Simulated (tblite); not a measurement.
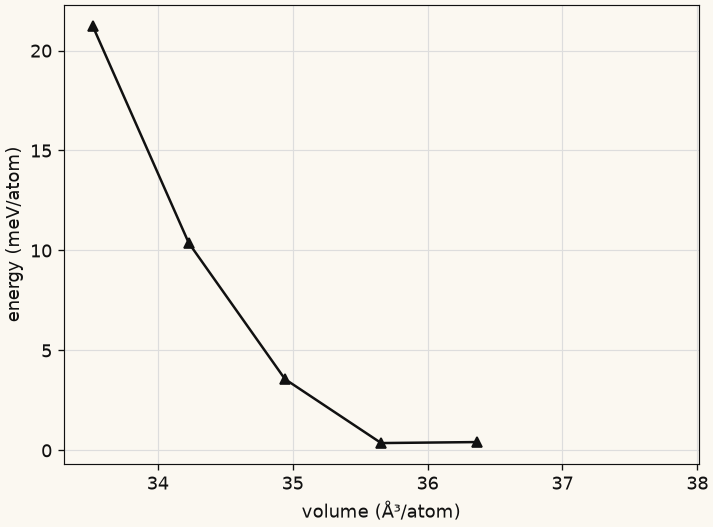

Plotted: energy against volume for SrPb, space group Cmcm (No. 63).

Cell as given: a = 6.610 Å, b = 6.610 Å, c = 4.648 Å, α = 90.00°, β = 90.00°, γ = 135.38°; 4 atoms.

Computed with tblite 0.8.0: tight-binding or semiempirical theory, no spin polarisation; energies at scaled volumes of the given cell, shape and fractions fixed, counted from the fit's minimum, third-order Birch-Murnaghan fit. Level: GFN1-xTB.

k mesh 1×1×1; occupations Fermi–Dirac; smearing width 0.05 eV; potentials the method's own minimal valence basis; program settings supercell 2,2,2.

The points at volume 37.08 Å³/atom and 37.80 Å³/atom are left out of the plot. What values does the calculation give there?

| volume (Å³/atom) | energy (meV/atom) |
| --- | --- |
| 37.08 | 3.37 |
| 37.80 | 8.94 |

Keep in mind: gamma point supercell; spin-orbit coupling left out, heavy elements; shape and atomic fractions are frozen while scaling, which makes layered, chain and framework solids too stiff.

Time and hardware: 8 timed runs behind this took 1.1 to 8.3 s of wall time each (median 1.2 s), on one thread of Intel Xeon 6975P-C (Granite Rapids). The hosts were shared with other jobs.
